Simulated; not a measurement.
# GaBPN: one candidate of a structure search

Where does this trial cell of GaBPN go when cell and atoms are let free?

Program: an electronic-structure code. Level of theory: DFT PBE, scalar-relativistic, plane waves, PAW. These are calculated values, not measurements.

**1. The structure to begin with**

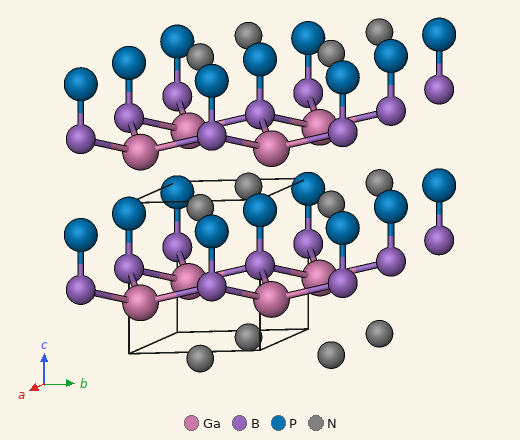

The starting structure, seen slightly off an axis (gallium pink, boron purple, phosphorus blue, nitrogen grey). 2×2×2 cells are drawn. Atoms on the faces are drawn again on the opposite ones.

Structure file:

```cif
data_structure
_symmetry_space_group_name_H-M 'P3m1'
_symmetry_Int_Tables_number 156
_cell_length_a 3.8747
_cell_length_b 3.8747
_cell_length_c 4.4773
_cell_angle_alpha 90.000
_cell_angle_beta 90.000
_cell_angle_gamma 120.000
_cell_volume 58.21
loop_
_atom_site_label
_atom_site_type_symbol
_atom_site_symmetry_multiplicity
_atom_site_Wyckoff_symbol
_atom_site_fract_x
_atom_site_fract_y
_atom_site_fract_z
_atom_site_occupancy
Ga1 Ga 1 a 0.00000 0.00000 0.42438 1
B1 B 1 b 0.33333 0.66667 0.56511 1
P1 P 1 b 0.33333 0.66667 0.92930 1
N1 N 1 c 0.66667 0.33333 0.00001 1
```

A structure generator made this guess: species swapped into a database cell of CaGaGeH (P3m1, No. 156), with N on the Ca sites, B on the Ga sites, Ga on the Ge sites and P on the H sites. Its size is a rough estimate.

**2. The guess as it stands, on a coarse mesh**

input.yaml

```yaml
crystal:
  lattice:
    - [3.8747005, 0.0, 0.0]
    - [-1.93735025, 3.35558906, 0.0]
    - [0.0, 0.0, 4.47734161]
  atoms:
    - { symbol: Ga, position: [0.66666667, 0.33333333, 0.42438] }
    - { symbol: B, position: [0.0, 0.0, 0.56510597] }
    - { symbol: P, position: [0.0, 0.0, 0.92930102] }
    - { symbol: "N", position: [0.33333333, 0.66666667, 1.2e-05] }
basis:
  ecutwfc: 420
kpoints:
  mp_grid: { grid: [6, 6, 4] }
hamiltonian:
  xc: pbe
scf:
  occupations: { method: gaussian, width: 0.1 }
  lower_state_search: "off"
output:
  forces: true
  stress: true
  eigenvalues: true
```

Run with:

```console
> dft run input.yaml --threads 1 --pin off --max-ram 2560MiB --backend cpu --events-out ev --progress --plain --runs-dir out
```

Output, shortened:

```text
Warning: RAYON_NUM_THREADS=1 ignored (pool sized by the plan → 1); use --threads N
[...]
Pseudopotentials: kind: paw
Pseudopotential: Ga, paw, valence charge 13, recommended cutoff 420 eV (normal), Ga.paw
Pseudopotential: B, paw, valence charge 3, recommended cutoff 420 eV (normal), B.paw
Pseudopotential: P, paw, valence charge 5, recommended cutoff 420 eV (normal), P.paw
Pseudopotential: N, paw, valence charge 5, recommended cutoff 420 eV (normal), N.paw
Functional definition: PBE
[...]
Crystal: 4 atoms, lattice volume = 58.214 Å³
Basis set: ecut = 420 eV, 1131 PW (Γ), exchange–correlation on 54×54×60 points (8 copies of the dense FFT grid, shifted against one another)
[...]
E sigma→0 (E₀):  -5072.971223 eV
Entropy (-TS):   -0.013317 eV (-3.329 meV/atom)
Fermi energy:    6.787304 eV
[...]
--- Forces (eV/Å), atoms counted from 1 ---
  atom   1  Ga     0.00000000     0.00000000     0.56430142
  atom   2  B     -0.00000000    -0.00000000    -6.84184482
  atom   3  P      0.00000000    -0.00000000     6.09435433
  atom   4  N      0.00000000     0.00000000     0.18319991
[...]
--- Stress (GPa, compression-positive) ---
      -20.295565       0.000000      -0.000000
        0.000000     -20.295565       0.000000
       -0.000000       0.000000      28.614360
  P = ⅓ Tr σ = -3.9923 GPa (-39.923 kbar)
--- Band table (eV; the first three rows and the last of 24) ---
  k-point 0: bands = ["-8.2289", "-7.6246", "-7.5615", "-7.5615", "-7.4932", "-7.4932", "-3.0486", "0.7390", "2.6541", "3.3024", "3.3024", "6.2541", "6.2541", "6.5793", "9.6625", "11.1579", "11.1579"]
[...]
```

Wall time 5.9 s (1 thread of Intel Xeon at 2.50GHz (Skylake/Cascade Lake), shared host); peak memory 0.36 GiB.

Read-out: pressure -4.0 GPa, largest force 6.84 eV/Å, gap on this mesh none (metal). A cheap, loose relaxation comes first.

**3. Spin check on a coarse mesh**

Changes to input.yaml since step 2:

```diff
@@ -9,3 +9,3 @@
     - { symbol: P, position: [0.0, 0.0, 0.92930102] }
-    - { symbol: "N", position: [0.33333333, 0.66666667, 1.2e-05] }
+    - { symbol: "N", position: [0.33333333, 0.66666667, 1.2e-05], spin: 1.0 }
 basis:
@@ -23 +23,4 @@
   eigenvalues: true
+  populations: true
+magnetization:
+  spin_polarized: true
```

Run with:

```console
> dft run input.yaml --threads 1 --pin off --max-ram 2560MiB --backend cpu --events-out ev --progress --plain --runs-dir out
```

Output, shortened:

```text
[...]
SCF converged after 24 iterations
Magnetization: 0.0002 μB (13.0001 up, 12.9999 down)
Absolute magnetization: 0.0002 μB (∫|ρ↑−ρ↓|, with the PAW one-centre terms)
Spin contamination: 0.0000 ħ² per cell (⟨S²⟩ above its minimum at these occupations)
[...]
  k-point 0 ↑: bands = ["-8.2289", "-7.6247", "-7.5616", "-7.5616", "-7.4933", "-7.4933", "-3.0486", "0.7391", "2.6541", "3.3024", "3.3024", "6.2540", "6.2540", "6.5792", "9.6625", "11.1579", "11.1579", "12.6489"]
[...]
--- Löwdin populations: 4 sites ---
  site symbol       q [e]    m [muB]
     0     Ga     12.5836    -0.0000
     1      B      3.6044     0.0000
     2      P      4.0822    -0.0000
     3      N      5.5613     0.0001
  spilling = 0.006482 (of n_electrons = 26.000000)
```

Wall time 28 s (1 thread of Intel Xeon at 2.50GHz (Skylake/Cascade Lake), shared host); peak memory 0.39 GiB.

Per atom:

```tsv
atom	Löwdin electrons
Ga1	12.58
B2	3.60
P3	4.08
N4	5.56
```

The Löwdin counts miss 0.17 of the 26 electrons, which the atomic orbitals do not span, so they are no charges.

The same cell is solved with trial moments on N. The largest site moment that stays is 0.00 μB and the cell's total 0.00 μB. The workflow keeps spin only above 0.25 μB on a site, so the next run goes without spin.

(Part 1 of 3 ends here.)
